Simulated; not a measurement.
# InGaAs$_{2}$: elastic-constant calculation (part 1 of 2)

InGaAs$_{2}$ (4 atoms in the cell), computed with DFT LDA, scalar-relativistic, plane waves, PAW, no spin polarisation.

The structure derives from a Materials Project entry. It belongs to a series of runs on one base structure; here: elastic constants, atoms clamped.

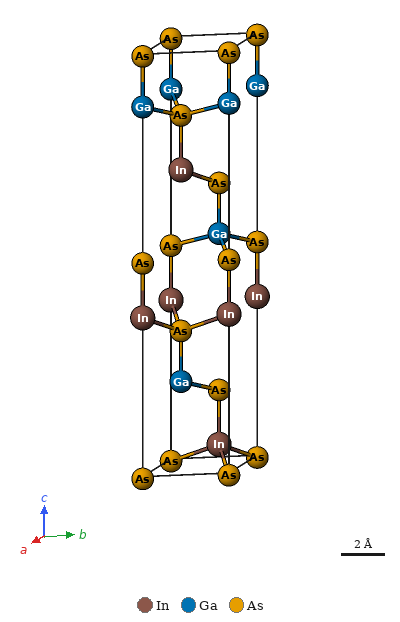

*The structure as given in the input (ball-and-stick view of the cell 3 times as large as that of the calculation, set on its symmetry axes, seen slightly off an axis). An atom can appear more than once, as a periodic image.*

Near neighbours in the periodic cell (some may lie outside the picture): In has 4 As at 2.56 to 2.61 Å; Ga has 4 As at 2.42 to 2.49 Å; As has 1 Ga at 2.42 Å and 3 In at 2.56 Å; As has 3 Ga at 2.49 Å and 1 In at 2.61 Å.

### Input
```yaml
crystal:
  lattice:
    - [2.0557896082, 1.1869106837, 6.7398100721]
    - [-2.0557896082, 1.1869106837, 6.7398100721]
    - [0.0, -2.3738213674, 6.7398100721]
  atoms:
    - { symbol: In, position: [0.62423721, 0.62423721, 0.62423721] }
    - { symbol: Ga, position: [0.125104056, 0.125104056, 0.125104056] }
    - { symbol: As, position: [0.0053582473, 0.0053582473, 0.0053582473] }
    - { symbol: As, position: [0.4953014866, 0.4953014866, 0.4953014866] }
basis:
  ecutwfc: 420
kpoints:
  mp_grid: { grid: [12, 12, 12] }
hamiltonian:
  xc: lda
scf:
  occupations: { method: fermi_dirac, width: 0.15 }
output:
  forces: true
  stress: true
  eigenvalues: true
elastic:
  mode: clamped_ion
  amplitude: 0.005
  stencil: two_point
```

Hardware: 2 threads of Arm Neoverse V1, 24 GiB of memory available, shared host.

Launched with:
```bash
dft run input.yaml --threads 2 --pin off --max-ram 6144MiB --backend cpu --events-out ev --progress --plain --runs-dir out
```

### What the program printed
```
band count auto-derived: 37 (N_el = 56.0; filled up to band 28; 34 by the electrons, moments and atoms)
Engine: dft, aarch64-unknown-linux-gnu
Pseudopotentials: kind: paw
Pseudopotential: In, paw, valence charge 13, recommended cutoff 420 eV (normal), In.paw
Pseudopotential: Ga, paw, valence charge 13, recommended cutoff 420 eV (normal), Ga.paw
Pseudopotential: As, paw, valence charge 15, recommended cutoff 420 eV (normal), As.paw
Functional definition: SPW92
  exchange = slater_x
  correlation = pw_c
Crystal: 4 atoms, lattice volume = 98.672 Å³
Basis set: ecut = 420 eV, 1907 PW (Γ)
Bands: 37, of which v1, the nominal top of the filled ones, is band 28 counted from 1 (27 counted from 0)
Symmetry: 6 space group operations
Space group: R3m (ITA 160), of the structure as read, at distance tolerance 4.6e-5 Å
k-points: 189 of 1728 (time reversal used)
Non-local potential: In, projectors of the file, l = 0: 2, l = 1: 2, l = 2: 2, l = 3: 2
Non-local potential: Ga, projectors of the file, l = 0: 2, l = 1: 2, l = 2: 3, l = 3: 1
Non-local potential: As, projectors of the file, l = 0: 2, l = 1: 2, l = 2: 3, l = 3: 1
PAW form: soft (Blöchl's): semilocal exchange-correlation on the pseudo side does not see the compensation charge
PAW frozen core: In, regenerated for the run's functional, and the local potential with it (the file was generated under x = pbe(κ = 0.804, μ = 0.2195149727645171), c = pbe(β = 0.06672455060314922))
PAW frozen core: Ga, regenerated for the run's functional, and the local potential with it (the file was generated under x = pbe(κ = 0.804, μ = 0.2195149727645171), c = pbe(β = 0.06672455060314922))
PAW frozen core: As, regenerated for the run's functional, and the local potential with it (the file was generated under x = pbe(κ = 0.804, μ = 0.2195149727645171), c = pbe(β = 0.06672455060314922))
PAW one-centre angular grid: In, 590 points (default); XC on 64 Gauss nodes
PAW one-centre angular grid: Ga, 590 points (default); XC on 64 Gauss nodes
PAW one-centre angular grid: As, 590 points (default); XC on 64 Gauss nodes
Initial density: superposition of atomic densities (neutral atoms: chi_scale 0, normalization atom), corrected by the library's trained network
Initial wavefunctions: pseudopotential atomic-orbital guess
Functional: x = slater, c = lda
SCF iter   1: F=—  HF=-18712.437628 eV  |F-HF|=—  |Δ(HF+E_count)|=         —  Δρ=6.31e-3  dr2=3.05e-2  ethr=1.77e-3  ⟨swp⟩=7.0  Hψ=29813  notcnv=0
preconditioner: auto → Kerker (q_TF=auto, 2.483 Å⁻¹)  [metal: Δε(μ)=0.197 eV  Ē_g=15.482 eV  σ=0.150 eV  W_gap=0.32  n_scr=28 (ndim 8)  ℏωp=22.4 eV  f_vac=0.089  D(μ)=0.08/eV (n_scr^D=0)]
SCF iter   2: F=—  HF=-18712.428956 eV  |F-HF|=—  |Δ(HF+E_count)|=   8.67e-3  Δρ=3.46e-3  dr2=1.05e-2  ethr=5.44e-5  ⟨swp⟩=1.0  Hψ=8505  notcnv=0
SCF iter   3: F=—  HF=-18712.426752 eV  |F-HF|=—  |Δ(HF+E_count)|=   2.20e-3  Δρ=9.33e-4  dr2=1.56e-3  ethr=1.87e-5  ⟨swp⟩=2.4  Hψ=8732  notcnv=0
SCF iter   4: F=—  HF=-18712.426435 eV  |F-HF|=—  |Δ(HF+E_count)|=   3.17e-4  Δρ=4.39e-4  dr2=5.55e-4  ethr=2.79e-6  ⟨swp⟩=2.0  Hψ=10074  notcnv=0
SCF iter   5: F=—  HF=-18712.426284 eV  |F-HF|=—  |Δ(HF+E_count)|=   1.51e-4  Δρ=2.28e-4  dr2=1.92e-4  ethr=9.92e-7  ⟨swp⟩=2.0  Hψ=7788  notcnv=0
SCF iter   6: F=—  HF=-18712.426249 eV  |F-HF|=—  |Δ(HF+E_count)|=   3.48e-5  Δρ=8.35e-5  dr2=3.38e-5  ethr=3.43e-7  ⟨swp⟩=2.0  Hψ=7299  notcnv=0
SCF iter   7: F=—  HF=-18712.426242 eV  |F-HF|=—  |Δ(HF+E_count)|=   6.94e-6  Δρ=3.82e-5  dr2=5.02e-6  ethr=6.04e-8  ⟨swp⟩=2.1  Hψ=11822  notcnv=0
SCF iter   8: F=—  HF=-18712.426266 eV  |F-HF|=—  |Δ(HF+E_count)|=   2.37e-5  Δρ=2.15e-5  dr2=1.89e-6  ethr=8.97e-9  ⟨swp⟩=2.0  Hψ=12055  notcnv=0
SCF iter   9: F=—  HF=-18712.426266 eV  |F-HF|=—  |Δ(HF+E_count)|=   4.07e-7  Δρ=1.21e-5  dr2=3.39e-7  ethr=3.37e-9  ⟨swp⟩=2.0  Hψ=12008  notcnv=0
SCF iter  10: F=—  HF=-18712.426266 eV  |F-HF|=—  |Δ(HF+E_count)|=   4.42e-8  Δρ=4.25e-6  dr2=3.22e-8  ethr=6.06e-10  ⟨swp⟩=2.0  Hψ=11171  notcnv=0
SCF iter  11: F=—  HF=-18712.426266 eV  |F-HF|=—  |Δ(HF+E_count)|=   2.28e-8  Δρ=2.35e-6  dr2=5.40e-9  ethr=5.74e-11  ⟨swp⟩=2.0  Hψ=12116  notcnv=0
SCF iter  12: F=—  HF=-18712.426266 eV  |F-HF|=—  |Δ(HF+E_count)|=  6.91e-10  Δρ=9.02e-7  dr2=1.37e-9  ethr=9.64e-12  ⟨swp⟩=2.0  Hψ=12061  notcnv=0
SCF iter  13: F=—  HF=-18712.426266 eV  |F-HF|=—  |Δ(HF+E_count)|=  8.37e-11  Δρ=3.66e-7  dr2=2.65e-10  ethr=2.44e-12  ⟨swp⟩=3.0  Hψ=12879  notcnv=0
SCF iter  14: F=—  HF=-18712.426266 eV  |F-HF|=—  |Δ(HF+E_count)|=  3.64e-11  Δρ=2.09e-7  dr2=8.95e-11  ethr=4.73e-13 (applied; sched 1.00e-12)  ⟨swp⟩=2.5  Hψ=12041  notcnv=0
SCF iter  15: F=—  HF=-18712.426266 eV  |F-HF|=—  |Δ(HF+E_count)|=  3.27e-11  Δρ=1.29e-7  dr2=3.85e-11  ethr=1.60e-13 (applied; sched 1.00e-12)  ⟨swp⟩=2.0  Hψ=12100  notcnv=0  defer=67
SCF iter  16: F=—  HF=-18712.426266 eV  |F-HF|=—  |Δ(HF+E_count)|=  3.64e-12  Δρ=5.01e-8  dr2=1.02e-11  ethr=6.87e-14 (applied; sched 1.00e-12)  ⟨swp⟩=2.2  Hψ=8467  notcnv=0  defer=166
SCF iter  17: F=—  HF=-18712.426266 eV  |F-HF|=—  |Δ(HF+E_count)|=  3.64e-12  Δρ=1.91e-8  dr2=1.28e-12  ethr=1.82e-14 (applied; sched 1.00e-12)  ⟨swp⟩=2.0  Hψ=11996  notcnv=0  defer=175
SCF iter  18: F=—  HF=-18712.426266 eV  |F-HF|=—  |Δ(HF+E_count)|=  3.64e-12  Δρ=1.04e-8  dr2=4.53e-13  ethr=2.29e-15 (applied; sched 1.00e-12)  ⟨swp⟩=2.0  Hψ=12115  notcnv=0  defer=175
SCF iter  19: F=—  HF=-18712.426266 eV  |F-HF|=—  |Δ(HF+E_count)|=  3.64e-12  Δρ=5.83e-9  dr2=1.24e-13  ethr=8.10e-16 (applied; sched 1.00e-12)  ⟨swp⟩=2.0  Hψ=9363  notcnv=0  defer=175
SCF iter  20: F=-18712.426266 eV  HF=-18712.426266 eV  |F-HF|=0.00e0  |Δ(HF+E_count)|=  3.64e-12  Δρ=2.84e-9  dr2=3.30e-14  ethr=1.00e-12  ⟨swp⟩=7.6  Hψ=28454  notcnv=0
SCF 1 converged in 20 iterations: F = -18712.426266 eV  dr2 = 3.30e-14
  greatest PAW one-centre occupation: 0.999 electrons in one spin orbital (limit 2), on the As atom at site 3 (counted from 0), in its partial waves of l = 2
Crystal: 4 atoms, lattice volume = 98.179 Å³
Basis set: ecut = 420 eV, 1903 PW (Γ)
Symmetry: 2 space group operations
k-points: 476 of 1728 (time reversal used)
Initial density: handed on by an earlier stage of this run
Initial wavefunctions: those handed on with the density
iter 1 solved again at ethr=1.93e-7 eV; its pass at ethr=3.10e-3 eV (dr2=1.08e-4 eV) is discarded
SCF iter   1: F=—  HF=-18712.425193 eV  |F-HF|=—  |Δ(HF+E_count)|=         —  Δρ=2.97e-4  dr2=1.17e-4  ethr=1.93e-7  ⟨swp⟩=3.4  Hψ=87123  notcnv=0  defer=85
preconditioner: auto → Kerker (q_TF=auto, 2.485 Å⁻¹)  [metal: Δε(μ)=0.204 eV  Ē_g=15.524 eV  σ=0.150 eV  W_gap=0.33  n_scr=28 (ndim 8)  ℏωp=22.5 eV  f_vac=0.072  D(μ)=0.08/eV (n_scr^D=0)]
SCF iter   2: F=—  HF=-18712.425170 eV  |F-HF|=—  |Δ(HF+E_count)|=   2.33e-5  Δρ=1.89e-4  dr2=5.17e-5  ethr=1.93e-7  ⟨swp⟩=1.0  Hψ=17138  notcnv=0  defer=85
SCF iter   3: F=—  HF=-18712.425155 eV  |F-HF|=—  |Δ(HF+E_count)|=   1.48e-5  Δρ=4.04e-5  dr2=3.51e-6  ethr=9.22e-8  ⟨swp⟩=2.5  Hψ=24588  notcnv=0  defer=85
SCF iter   4: F=—  HF=-18712.425179 eV  |F-HF|=—  |Δ(HF+E_count)|=   2.47e-5  Δρ=2.46e-5  dr2=1.14e-6  ethr=6.27e-9  ⟨swp⟩=2.0  Hψ=30468  notcnv=0  defer=85
SCF iter   5: F=—  HF=-18712.425179 eV  |F-HF|=—  |Δ(HF+E_count)|=   5.33e-8  Δρ=8.24e-6  dr2=1.92e-7  ethr=2.04e-9  ⟨swp⟩=2.0  Hψ=30473  notcnv=0  defer=85
SCF iter   6: F=—  HF=-18712.425179 eV  |F-HF|=—  |Δ(HF+E_count)|=   9.36e-9  Δρ=3.58e-6  dr2=3.65e-8  ethr=3.43e-10  ⟨swp⟩=2.0  Hψ=25615  notcnv=0  defer=85
SCF iter   7: F=—  HF=-18712.425179 eV  |F-HF|=—  |Δ(HF+E_count)|=   5.78e-9  Δρ=2.15e-6  dr2=1.35e-8  ethr=6.51e-11  ⟨swp⟩=2.0  Hψ=29179  notcnv=0  defer=85
SCF iter   8: F=—  HF=-18712.425179 eV  |F-HF|=—  |Δ(HF+E_count)|=   5.69e-9  Δρ=1.05e-6  dr2=5.91e-9  ethr=2.41e-11  ⟨swp⟩=3.0  Hψ=32853  notcnv=0  defer=85
SCF iter   9: F=—  HF=-18712.425179 eV  |F-HF|=—  |Δ(HF+E_count)|=   1.38e-9  Δρ=5.53e-7  dr2=1.18e-9  ethr=1.05e-11  ⟨swp⟩=2.0  Hψ=30374  notcnv=0  defer=85
SCF iter  10: F=—  HF=-18712.425179 eV  |F-HF|=—  |Δ(HF+E_count)|=  4.51e-10  Δρ=2.75e-7  dr2=1.57e-10  ethr=2.10e-12  ⟨swp⟩=2.0  Hψ=30411  notcnv=0  defer=85
SCF iter  11: F=—  HF=-18712.425179 eV  |F-HF|=—  |Δ(HF+E_count)|=  5.09e-11  Δρ=1.21e-7  dr2=1.93e-11  ethr=2.81e-13 (applied; sched 1.00e-12)  ⟨swp⟩=2.0  Hψ=30471  notcnv=0  defer=421
SCF iter  12: F=—  HF=-18712.425179 eV  |F-HF|=—  |Δ(HF+E_count)|=  1.09e-11  Δρ=2.94e-8  dr2=1.49e-12  ethr=3.44e-14 (applied; sched 1.00e-12)  ⟨swp⟩=2.0  Hψ=19950  notcnv=0  defer=469
SCF iter  13: F=—  HF=-18712.425179 eV  |F-HF|=—  |Δ(HF+E_count)|=  3.64e-12  Δρ=1.04e-8  dr2=2.22e-13  ethr=2.66e-15 (applied; sched 1.00e-12)  ⟨swp⟩=2.0  Hψ=28100  notcnv=0  defer=474
SCF iter  14: F=—  HF=-18712.425179 eV  |F-HF|=—  |Δ(HF+E_count)|=  7.28e-12  Δρ=6.44e-9  dr2=1.05e-13  ethr=1.00e-12  ⟨swp⟩=4.0  Hψ=59540  notcnv=0
SCF iter  15: F=-18712.425179 eV  HF=-18712.425179 eV  |F-HF|=3.64e-12  |Δ(HF+E_count)|=  7.28e-12  Δρ=3.56e-9  dr2=3.82e-14  ethr=1.00e-12  ⟨swp⟩=4.0  Hψ=49871  notcnv=0
SCF 2 converged in 15 iterations: F = -18712.425179 eV  dr2 = 3.82e-14
  greatest PAW one-centre occupation: 0.999 electrons in one spin orbital (limit 2), on the As atom at site 2 (counted from 0), in its partial waves of l = 2
Crystal: 4 atoms, lattice volume = 99.166 Å³
Basis set: ecut = 420 eV, 1919 PW (Γ)
iter 1 solved again at ethr=8.36e-10 eV; its pass at ethr=3.10e-3 eV (dr2=4.68e-7 eV) is discarded
SCF iter   1: F=—  HF=-18712.425178 eV  |F-HF|=—  |Δ(HF+E_count)|=         —  Δρ=1.42e-4  dr2=4.72e-7  ethr=8.36e-10  ⟨swp⟩=2.0  Hψ=76067  notcnv=0  defer=63
preconditioner: auto → Kerker (q_TF=auto, 2.480 Å⁻¹)  [metal: Δε(μ)=0.192 eV  Ē_g=15.475 eV  σ=0.150 eV  W_gap=0.31  n_scr=28 (ndim 8)  ℏωp=22.4 eV  f_vac=0.077  D(μ)=0.09/eV (n_scr^D=0)]
SCF iter   2: F=—  HF=-18712.425196 eV  |F-HF|=—  |Δ(HF+E_count)|=   1.81e-5  Δρ=7.23e-5  dr2=1.31e-7  ethr=8.36e-10  ⟨swp⟩=1.0  Hψ=17141  notcnv=0  defer=63
SCF iter   3: F=—  HF=-18712.425203 eV  |F-HF|=—  |Δ(HF+E_count)|=   6.25e-6  Δρ=9.93e-7  dr2=3.30e-9  ethr=2.34e-10  ⟨swp⟩=1.0  Hψ=17141  notcnv=0  defer=63
SCF iter   4: F=—  HF=-18712.425203 eV  |F-HF|=—  |Δ(HF+E_count)|=   1.18e-9  Δρ=8.38e-7  dr2=1.65e-9  ethr=5.90e-12  ⟨swp⟩=2.0  Hψ=30436  notcnv=0  defer=63
SCF iter   5: F=—  HF=-18712.425203 eV  |F-HF|=—  |Δ(HF+E_count)|=  8.73e-11  Δρ=4.32e-7  dr2=5.65e-10  ethr=2.94e-12  ⟨swp⟩=1.0  Hψ=17142  notcnv=0  defer=63
SCF iter   6: F=—  HF=-18712.425203 eV  |F-HF|=—  |Δ(HF+E_count)|=  1.06e-10  Δρ=1.68e-7  dr2=7.83e-11  ethr=1.01e-12  ⟨swp⟩=2.2  Hψ=19844  notcnv=0  defer=63
SCF iter   7: F=—  HF=-18712.425203 eV  |F-HF|=—  |Δ(HF+E_count)|=  1.82e-11  Δρ=5.37e-8  dr2=1.32e-11  ethr=1.40e-13 (applied; sched 1.00e-12)  ⟨swp⟩=2.0  Hψ=30323  notcnv=0  defer=461
SCF iter   8: F=—  HF=-18712.425203 eV  |F-HF|=—  |Δ(HF+E_count)|=  3.64e-12  Δρ=3.82e-8  dr2=3.58e-12  ethr=2.37e-14 (applied; sched 1.00e-12)  ⟨swp⟩=2.0  Hψ=28123  notcnv=0  defer=467
SCF iter   9: F=—  HF=-18712.425203 eV  |F-HF|=—  |Δ(HF+E_count)|=    0.00e0  Δρ=2.70e-8  dr2=8.60e-13  ethr=6.39e-15 (applied; sched 1.00e-12)  ⟨swp⟩=2.4  Hψ=31258  notcnv=0  defer=469
SCF iter  10: F=—  HF=-18712.425203 eV  |F-HF|=—  |Δ(HF+E_count)|=  3.64e-12  Δρ=8.99e-9  dr2=1.82e-13  ethr=1.54e-15 (applied; sched 1.00e-12)  ⟨swp⟩=2.0  Hψ=27950  notcnv=0  defer=470
SCF iter  11: F=-18712.425203 eV  HF=-18712.425203 eV  |F-HF|=3.64e-12  |Δ(HF+E_count)|=  3.64e-12  Δρ=3.84e-9  dr2=2.79e-14  ethr=1.00e-12  ⟨swp⟩=4.0  Hψ=59516  notcnv=0
SCF 3 converged in 11 iterations: F = -18712.425203 eV  dr2 = 2.79e-14
Basis set: ecut = 420 eV, 1901 PW (Γ)
iter 1 solved again at ethr=1.94e-7 eV; its pass at ethr=3.10e-3 eV (dr2=1.08e-4 eV) is discarded
```

The LDA elastic-constant run behind this (4 atoms in its input) took 9.4 min on 2 threads of Arm Neoverse V1. The machine was shared, and the program was a development build.
